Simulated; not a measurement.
# Run report: W₂₄HN₃₂, single-point calculation (part 1 of 3)

- system: W₂₄HN₃₂ (defect cell, 57 atoms in the cell)
- method: DFT PBE, scalar-relativistic, plane waves, PAW, spin-polarised

The structure derives from an entry of the Crystallography Open Database.

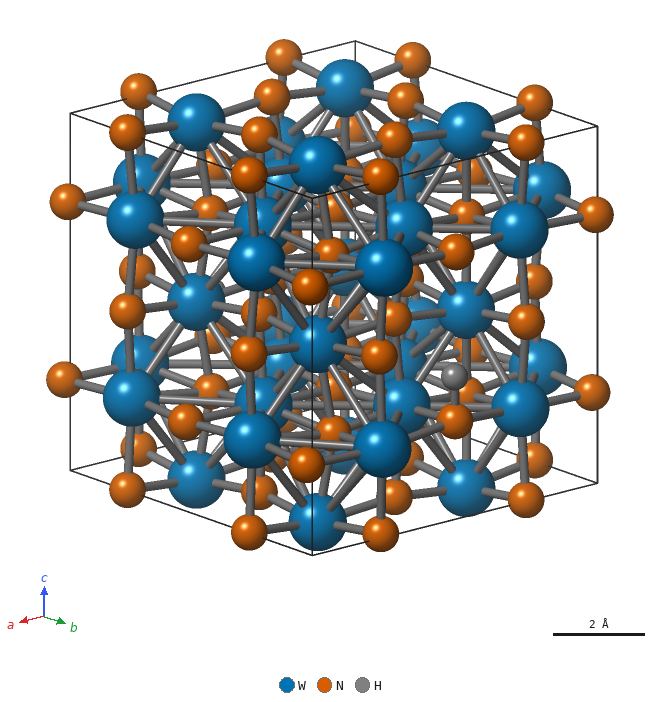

**Figure 1.** The input geometry (ball-and-stick view of the cell of the calculation, seen at an oblique angle).

Key numbers:

```tsv
quantity	value
outcome	converged
electrons treated	497
free energy	−261544.2688 eV
Fermi energy	20.012 eV
gap on the k-point mesh	none (metallic)
net moment of the cell	0.00 μB
integrated absolute moment	0.00 μB
largest force (length of the vector)	0.026 eV/Å
hardware	8 threads of Arm Neoverse N1, 98 GiB of memory available, shared host
wall time	5.3 min (CPU time 41 min)
peak memory	6.4 GiB
```

The program warns: some starting moments were not kept. Spin–orbit coupling is left out, which matters for W.

The input:
```yaml
crystal:
  lattice:
    - [8.244, 0.0, 0.0]
    - [0.0, 8.244, 0.0]
    - [0.0, 0.0, 8.244]
  atoms:
    - { symbol: W, position: [0.259727578, 0.2625987493, -0.0172420495] }
    - { symbol: W, position: [0.259538805, 0.2622001941, 0.4821493542] }
    - { symbol: W, position: [0.2585956349, 0.7625114727, -0.01753464] }
    - { symbol: W, position: [0.2585669231, 0.7613468475, 0.4811483458] }
    - { symbol: W, position: [0.7600975738, 0.2392651918, -0.0171576361] }
    - { symbol: W, position: [0.7610003189, 0.239324206, 0.4806511243] }
    - { symbol: W, position: [0.7593787393, 0.7391725517, -0.017256577] }
    - { symbol: W, position: [0.7582593889, 0.7384423225, 0.4808893413] }
    - { symbol: W, position: [-0.0147392087, 0.237825782, 0.2576287682] }
    - { symbol: W, position: [-0.0158772698, 0.251029981, 0.7584079437] }
    - { symbol: W, position: [-0.0170131734, 0.73371821, 0.2578303784] }
    - { symbol: W, position: [-0.0162815434, 0.7515900191, 0.7580972867] }
    - { symbol: W, position: [0.4825513074, 0.2744179923, 0.2554935882] }
    - { symbol: W, position: [0.4823091754, 0.2695181843, 0.7575719593] }
    - { symbol: W, position: [0.4810355849, 0.7591040004, 0.256478207] }
    - { symbol: W, position: [0.4820015032, 0.7697192107, 0.7583839595] }
    - { symbol: W, position: [0.2547499914, -0.0188058722, 0.2574894272] }
    - { symbol: W, position: [0.2600005393, -0.0158336278, 0.7592031004] }
    - { symbol: W, position: [0.2583171026, 0.4830783344, 0.2580726035] }
    - { symbol: W, position: [0.2606954999, 0.4839181697, 0.7578913966] }
    - { symbol: W, position: [0.770571599, 0.0189883487, 0.2571843049] }
    - { symbol: W, position: [0.7587693223, 0.0126212692, 0.760220239] }
    - { symbol: W, position: [0.7624523616, 0.5189909489, 0.2588915673] }
    - { symbol: W, position: [0.759098093, 0.5127612633, 0.7597545693] }
    - { symbol: "N", position: [0.2346799429, 0.2316631106, 0.2321200833] }
    - { symbol: "N", position: [0.2327157266, 0.2330074614, 0.731807277] }
    - { symbol: "N", position: [0.2294558473, 0.7309687479, 0.2309848953] }
    - { symbol: "N", position: [0.2322851413, 0.7333375987, 0.7313352756] }
    - { symbol: "N", position: [0.7329144306, 0.2678130107, 0.2314974798] }
    - { symbol: "N", position: [0.7322450014, 0.2625110443, 0.72976746] }
    - { symbol: "N", position: [0.7301422985, 0.7691094983, 0.2323839954] }
    - { symbol: "N", position: [0.7315531767, 0.7627309538, 0.7301833488] }
    - { symbol: "N", position: [0.2585473539, 0.0094672706, 0.0081122795] }
    - { symbol: "N", position: [0.2562213036, 0.0083104653, 0.5064070965] }
    - { symbol: "N", position: [0.25652375, 0.5095679831, 0.0062023033] }
    - { symbol: "N", position: [0.2552126718, 0.5082372271, 0.5066452686] }
    - { symbol: "N", position: [0.7545596648, -0.0062768136, 0.0095273804] }
    - { symbol: "N", position: [0.759192118, -0.0062453968, 0.5078958474], spin: 0.2 }
    - { symbol: "N", position: [0.7553152814, 0.4935812201, 0.007963512] }
    - { symbol: "N", position: [0.7566362549, 0.4935355568, 0.5077071644] }
    - { symbol: "N", position: [0.0090038764, 0.2477737339, 0.006765718] }
    - { symbol: "N", position: [0.0085260502, 0.2475897466, 0.5069555732] }
    - { symbol: "N", position: [0.0075455546, 0.7492635673, 0.0067861804] }
    - { symbol: "N", position: [0.006750828, 0.7469309806, 0.5065555588] }
    - { symbol: "N", position: [0.5091568651, 0.255835139, 0.0070193907] }
    - { symbol: "N", position: [0.5092229427, 0.2585912584, 0.5051016701], spin: 0.2 }
    - { symbol: "N", position: [0.5082868035, 0.7603257202, 0.0076013211] }
    - { symbol: "N", position: [0.5074026542, 0.7562574487, 0.506067562] }
    - { symbol: "N", position: [0.0104893868, -0.0106139272, 0.2536157628] }
    - { symbol: "N", position: [0.0085533857, 0.0013531593, 0.7539587352] }
    - { symbol: "N", position: [0.0092636267, 0.4898877001, 0.2545164784] }
    - { symbol: "N", position: [0.0081395219, 0.5012635368, 0.7547000018] }
    - { symbol: "N", position: [0.5108380609, 0.0128680512, 0.2808608257], spin: 0.2 }
    - { symbol: "N", position: [0.5090145157, 0.0160973731, 0.7544738745] }
    - { symbol: "N", position: [0.5093834069, 0.512687244, 0.2529694959] }
    - { symbol: "N", position: [0.5077970929, 0.515560813, 0.7545226848] }
    - { symbol: H, position: [0.514845553, 0.0161747542, 0.406052616], spin: 0.2 }
magnetization:
  spin_polarized: true
basis:
  ecutwfc: 420
  fft_grid_basis: typed
kpoints:
  mp_grid: { grid: [2, 2, 2] }
hamiltonian:
  xc: pbe
  pseudopotentials: { kind: paw }
scf:
  occupations: { method: gaussian, width: 0.05 }
output:
  forces: true
  stress: false
  eigenvalues: true
  bader: true
  write_density: true
  volumetric_format: npy
  populations: true
```

Command:
```bash
dft run input.yaml --threads 8 --pin off --max-ram 16384MiB --backend cpu --events-out ev --progress --plain --runs-dir out
```

The program's output:
```
Engine: dft, aarch64-unknown-linux-gnu
Pseudopotentials: kind: paw
Pseudopotential: W, paw, valence charge 14, recommended cutoff 420 eV (normal), W.paw
Pseudopotential: N, paw, valence charge 5, recommended cutoff 420 eV (normal), N.paw
Pseudopotential: H, paw, valence charge 1, recommended cutoff 420 eV (normal), H.paw
Functional definition: PBE
  parameter kappa = 0.804
  parameter beta = 0.06672455060314922
  exchange = pbe_x(kappa = kappa, mu = beta*pi^2/3)
  correlation = pbe_c(beta = beta)
Crystal: 57 atoms, lattice volume = 560.291 Å³
Basis set: ecut = 420 eV, 11019 PW (Γ), exchange–correlation on 120×120×120 points (8 copies of the dense FFT grid, shifted against one another)
Bands: 306, of which v1, the nominal top of the filled ones, is band 249 counted from 1 (248 counted from 0)
Symmetry: 1 space group operations
Space group: P1 (ITA 1), of the structure as read, at distance tolerance 8.2e-5 Å
Magnetic group: BNS 1.1 (UNI 1), of the structure as read, at distance tolerance 8.2e-5 Å
k-points: 8
Non-local potential: W, projectors of the file, l = 0: 3, l = 1: 2, l = 2: 2, l = 3: 1
Non-local potential: N, projectors of the file, l = 0: 2, l = 1: 2, l = 2: 1
Non-local potential: H, projectors of the file, l = 0: 2, l = 1: 1
PAW form: soft (Blöchl's): semilocal exchange-correlation on the pseudo side does not see the compensation charge
PAW one-centre angular grid: W, 590 points (default); XC on 64 Gauss nodes
PAW one-centre angular grid: N, 110 points (default); XC on 64 Gauss nodes
PAW one-centre angular grid: H, 110 points (default); XC on 64 Gauss nodes
Initial density: superposition of atomic densities (chi_scale 0.1, normalization cell, long waves kept (reshape's long-wave potential 0.02 eV rms))
Starting moments: Σ|m| = 0.8 μB on 4 of 57 sites
Initial wavefunctions: pseudopotential atomic-orbital guess
Functional: x = pbe(κ = 0.804, μ = 0.2195149727645171), c = pbe(β = 0.06672455060314922)
SCF iter   1: F=—  HF=-261567.019580 eV  |F-HF|=—  |Δ(HF+E_count)|=         —  Δρ=8.06e-2 (↑7.98e-2 ↓8.06e-2)  dr2=1.63e2  dr2_m=7.68e-2  M=0.090 μB ∫|m|=0.147 μB  β_m=0.30  ethr=3.10e-3  ⟨swp⟩=6.8  Hψ=18086  notcnv=0  defer=306
Mixer restart at iter 1: flushing history
preconditioner: auto → Kerker (q_TF=auto, 2.674 Å⁻¹)  [metal: Δε(μ)=0.005 eV  Ē_g=10.923 eV  σ=0.050 eV  W_gap=0.05  n_scr=178 (ndim 8)  ℏωp=27.4 eV  f_vac=0.000  D(μ)=17.32/eV (n_scr^D=122)]
spin=Collinear: Kerker preconditioning applied to the charge; magnetization (m = ρ↑ − ρ↓) channel mixes plain (no charge-response kernel on spin).
SCF iter   2: F=—  HF=-261544.597513 eV  |F-HF|=—  |Δ(HF+E_count)|=    2.24e1  Δρ=4.18e-2 (↑4.10e-2 ↓4.18e-2)  dr2=4.25e1  dr2_m=4.05e-2  M=0.069 μB ∫|m|=0.123 μB  β_m=0.44  ethr=3.10e-3  ⟨swp⟩=3.0  Hψ=8358  notcnv=0  defer=760
SCF iter   3: F=—  HF=-261543.517060 eV  |F-HF|=—  |Δ(HF+E_count)|=    1.08e0  Δρ=1.55e-2 (↑1.50e-2 ↓1.55e-2)  dr2=3.62e0  dr2_m=6.86e-3  M=0.036 μB ∫|m|=0.075 μB  β_m=0.72  ethr=3.10e-3  ⟨swp⟩=3.0  Hψ=8236  notcnv=0  defer=760
SCF iter   4: F=—  HF=-261544.340426 eV  |F-HF|=—  |Δ(HF+E_count)|=   8.23e-1  Δρ=4.73e-3 (↑4.71e-3 ↓4.73e-3)  dr2=7.21e-1  dr2_m=1.34e-4  M=0.016 μB ∫|m|=0.029 μB  β_m=0.79  ethr=7.29e-4  ⟨swp⟩=2.4  Hψ=7718  notcnv=0  defer=764
SCF iter   5: F=—  HF=-261544.233754 eV  |F-HF|=—  |Δ(HF+E_count)|=   1.07e-1  Δρ=1.62e-3 (↑1.62e-3 ↓1.61e-3)  dr2=9.54e-2  dr2_m=1.46e-5  M=0.004 μB ∫|m|=0.012 μB  β_m=0.85  ethr=1.45e-4  ⟨swp⟩=2.1  Hψ=7413  notcnv=0  defer=766
SCF iter   6: F=—  HF=-261544.266015 eV  |F-HF|=—  |Δ(HF+E_count)|=   3.23e-2  Δρ=8.90e-4 (↑8.76e-4 ↓8.90e-4)  dr2=3.09e-2  dr2_m=2.46e-6  M=0.002 μB ∫|m|=0.006 μB  β_m=0.86  ethr=1.92e-5  ⟨swp⟩=2.0  Hψ=7363  notcnv=0  defer=766
SCF iter   7: F=—  HF=-261544.269481 eV  |F-HF|=—  |Δ(HF+E_count)|=   3.47e-3  Δρ=4.68e-4 (↑4.68e-4 ↓4.65e-4)  dr2=8.80e-3  dr2_m=2.09e-7  M=0.001 μB ∫|m|=0.002 μB  β_m=0.93  ethr=6.22e-6  ⟨swp⟩=2.0  Hψ=7221  notcnv=0  defer=766
SCF iter   8: F=—  HF=-261544.270680 eV  |F-HF|=—  |Δ(HF+E_count)|=   1.20e-3  Δρ=2.35e-4 (↑2.35e-4 ↓2.35e-4)  dr2=2.22e-3  dr2_m=2.32e-8  M=0.000 μB ∫|m|=0.001 μB  β_m=0.92  ethr=1.77e-6  ⟨swp⟩=2.0  Hψ=7206  notcnv=0  defer=766
SCF iter   9: F=—  HF=-261544.271045 eV  |F-HF|=—  |Δ(HF+E_count)|=   3.65e-4  Δρ=9.24e-5 (↑9.24e-5 ↓9.23e-5)  dr2=2.07e-4  dr2_m=1.26e-8  M=-0.000 μB ∫|m|=0.000 μB  β_m=0.95  ethr=4.47e-7  ⟨swp⟩=2.0  Hψ=7213  notcnv=0  defer=766
SCF iter  10: F=—  HF=-261544.271085 eV  |F-HF|=—  |Δ(HF+E_count)|=   4.01e-5  Δρ=3.45e-5 (↑3.45e-5 ↓3.44e-5)  dr2=4.36e-5  dr2_m=3.08e-9  M=-0.000 μB ∫|m|=0.000 μB  β_m=0.97  ethr=4.17e-8  ⟨swp⟩=2.0  Hψ=7210  notcnv=0  defer=766
SCF iter  11: F=—  HF=-261544.268814 eV  |F-HF|=—  |Δ(HF+E_count)|=   2.27e-3  Δρ=2.15e-5 (↑2.14e-5 ↓2.15e-5)  dr2=1.62e-5  dr2_m=6.47e-10  M=-0.000 μB ∫|m|=0.000 μB  β_m=0.88  ethr=8.77e-9  ⟨swp⟩=2.0  Hψ=8502  notcnv=0  defer=766
SCF iter  12: F=—  HF=-261544.268814 eV  |F-HF|=—  |Δ(HF+E_count)|=   1.43e-7  Δρ=7.49e-6 (↑7.49e-6 ↓7.44e-6)  dr2=2.25e-6  dr2_m=1.87e-10  M=-0.000 μB ∫|m|=0.000 μB  β_m=0.94  ethr=3.26e-9  ⟨swp⟩=2.0  Hψ=7174  notcnv=0  defer=766
SCF iter  13: F=—  HF=-261544.268814 eV  |F-HF|=—  |Δ(HF+E_count)|=   2.24e-7  Δρ=4.29e-6 (↑4.28e-6 ↓4.29e-6)  dr2=6.24e-7  dr2_m=1.81e-11  M=-0.000 μB ∫|m|=0.000 μB  β_m=0.86  ethr=4.52e-10  ⟨swp⟩=2.0  Hψ=7230  notcnv=0  defer=766
SCF iter  14: F=—  HF=-261544.268814 eV  |F-HF|=—  |Δ(HF+E_count)|=   2.41e-8  Δρ=2.08e-6 (↑2.07e-6 ↓2.08e-6)  dr2=1.96e-7  dr2_m=3.00e-12  M=-0.000 μB ∫|m|=0.000 μB  β_m=0.92  ethr=1.26e-10  ⟨swp⟩=2.0  Hψ=7174  notcnv=0  defer=766
SCF iter  15: F=-261544.268814 eV  HF=-261544.268814 eV  |F-HF|=2.81e-8  |Δ(HF+E_count)|=   4.31e-9  Δρ=9.00e-7 (↑8.96e-7 ↓9.00e-7)  dr2=4.51e-8  dr2_m=6.69e-13  M=0.000 μB ∫|m|=0.000 μB  ethr=2.01e-11  ⟨swp⟩=13.9  Hψ=21858  notcnv=0
SCF 1 converged in 15 iterations: F = -261544.268814 eV  dr2 = 4.51e-8
  greatest PAW one-centre occupation: 1.000 electrons in one spin orbital (limit 2), on the W atom at site 23 (counted from 0), in its partial waves of l = 0
```

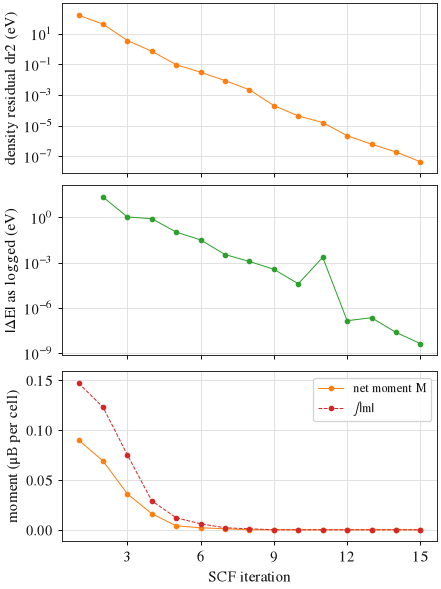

**Figure 2.** Convergence of the self-consistent field: density residual dr2, size of the energy change and magnetic moment against the SCF iteration. The residual falls at every step. The net moment stays at 0.0 μB per cell, and ∫|m| falls to zero.

```
WARN: the starting moments were not kept: the SCF closed with an absolute magnetisation of 4.0e-6 μB, where they sum to 0.8 μB in size (4 sites). That is at most 0.1 of that sum. Measured as dr2_m measures the in/out step, that magnetisation stands 4.0e-13 eV from none, at or under the dr2_threshold of 1.0e-7 eV: it is no larger than a step whose dr2_m would equal this threshold. The system may hold no moment; this SCF shows only that its start led to no more than that. To try another start: raise the starting moments (crystal.atoms[].spin, magnetization.per_species, magnetization.initial_magnetization, or on a non-collinear deck that types none of these the spinor_matrix: blocks that start its atoms; where the total moment is fixed, keep their sum and leave initial_magnetization as it is; typed ones take the place of any that the run laid by itself, positive ones on a crystal's lanthanoids without a Hubbard term where scf.initial_density.shell_occupations: [] is typed) or, if the notice of its spin-set hold's release reads "site moments contracting" or "site moments show no strong build", lengthen the hold (scf.mixing.spin_hold: { on: { confirm: 4 } }). Each may lead to a state that holds a moment. A second SCF, from the converged charge density, with the starting moments and any scf.initial_density.shell_occupations laid on it anew, would have followed, and was not run: the deck does not ask for one (magnetization.retry_lost_moments is false, the default). To let it run, set magnetization.retry_lost_moments: true and run the deck again, where that key's refused combinations let it; where memory then withholds it, that run's warning says so.
SCF converged after 15 iterations
Magnetization: 0.0000 μB (248.5000 up, 248.5000 down)
Absolute magnetization: 0.0000 μB (∫|ρ↑−ρ↓|, with the PAW one-centre terms)
Spin contamination: 0.0000 ħ² per cell (⟨S²⟩ above its minimum at these occupations)
Per-site moments (μB) at R_I (Å): [(5.2029197215286436e-8, 0.8437019135755532), (-3.640751389749349e-8, 0.8409511579870943), (7.310706072685769e-8, 0.844326904278398), (-6.663164777209054e-8, 0.8442556926247532), (2.0012933475971497e-8, 0.8401301176380443), (-5.561822355627709e-8, 0.8402425662434548), (1.0427369142352648e-8, 0.8396759674528245), (-1.4774593654777417e-8, 0.8378386873229098), (-1.2142809905589098e-8, 0.8493110633658578), (-1.1494304515589124e-9, 0.8488778427602969), (-1.999541866955035e-8, 0.8340593788218023), (-9.783929099343289e-9, 0.8496135178745022), (8.0058116422962e-8, 0.8154370757950267), (-6.685192302074947e-8, 0.84124621748406), (1.5662889629316113e-7, 0.8435882992512739), (-7.200606072605e-8, 0.8429716157236854), (3.229332238764462e-7, 0.8312162278068439), (3.585912036561283e-8, 0.8508289474242486), (7.117114545140738e-9, 0.8473465008596933), (5.825024879559429e-9, 0.8472451940510538), (9.554296588260598e-8, 0.8221529351659254), (-8.4415050162314e-8, 0.8496356945965197), (1.337478951270574e-8, 0.8452646574276246), (2.9284700765132417e-9, 0.8466857960117118), (-4.546094916412916e-9, 0.8528690858243273), (-2.31877567297522e-10, 0.8524099743355645), (-1.715752995213454e-8, 0.8431638409556779), (-3.6630000220583723e-9, 0.8524362139687074), (-1.2991116437793292e-9, 0.8555938925525486), (-2.30597501347819e-9, 0.8555193799821159), (-6.163061005847015e-9, 0.8517579195618368), (-8.636543827854704e-10, 0.8543699010002261), (-1.1147166384093148e-7, 0.844326904278398), (4.5998747378496685e-9, 0.8442556926247532), (-1.0348279139587285e-8, 0.8437019135755532), (-1.8174756644466342e-8, 0.8409511579870943), (-4.7000190039706157e-8, 0.8401301176380443), (6.315937583121041e-8, 0.8402425662434548), (6.375169329082333e-10, 0.8396759674528245), (-2.1875456556191194e-8, 0.8378386873229098), (-8.217577411237391e-9, 0.8488778427602969), (-2.1136695059472954e-8, 0.8469546056439394), (-6.8520763408294095e-9, 0.8485739392720242), (4.316950206610492e-9, 0.8500183501618157), (-5.430574404034594e-8, 0.8521502703091448), (6.974776794347834e-8, 0.8527566512776976), (-4.332188208063155e-8, 0.8514118367847162), (4.856848513868977e-9, 0.8506118817896534), (-1.2433871489891626e-7, 0.8221529351659254), (-5.947505738668892e-10, 0.8505586178519633), (1.6666340360113038e-8, 0.8340593788218023), (-4.808268980775947e-9, 0.8479790611693215), (-3.6888437704720026e-8, 0.4260999337867402), (4.8498962744858034e-8, 0.8429716157236854), (-7.049347437887038e-8, 0.8154370757950267), (7.122104644756807e-9, 0.84124621748406), (4.0451470836290935e-8, 0.4260999337867402)]
Free energy (F): -261544.268814 eV
Harris-Foulkes:  -261544.268814 eV  (|F-HF|=2.81e-8)
Internal energy: -261544.257736 eV  (E = F + TS)
E sigma→0 (E₀):  -261544.263275 eV
Entropy (-TS):   -0.011078 eV (-0.194 meV/atom)
Fermi energy:    20.011923 eV
--- Per-component energies (eV) ---
  E_band       = -1650.702259
  E_kinetic    = 15213.945782
  E_local      = -22756.357225  (includes V_loc(G=0)·N_el)
  E_nonlocal   = 1464.006994
  E_hartree    = 8154.802699
  E_xc         = -8392.119394
  E_vxc        = -8259.237990  (∫ρ·V_xc dr)
  E_paw        = -209582.723755  (= ΣΔE_a)
  E_vpaw       = -3622.667685  (= ΣTr[D̂ρ^β])
  E_aug_tail   = 0.000901  (compensation charges beyond the density's cutoff)
  E_ewald      = -45645.813737
  E_smearing   = -0.011078  (= −TS)
  E_closure    = 0.000000  (closes the sum)
  Σ components = -261544.268814   (vs F -261544.268814, Δ=0.00e0)
```
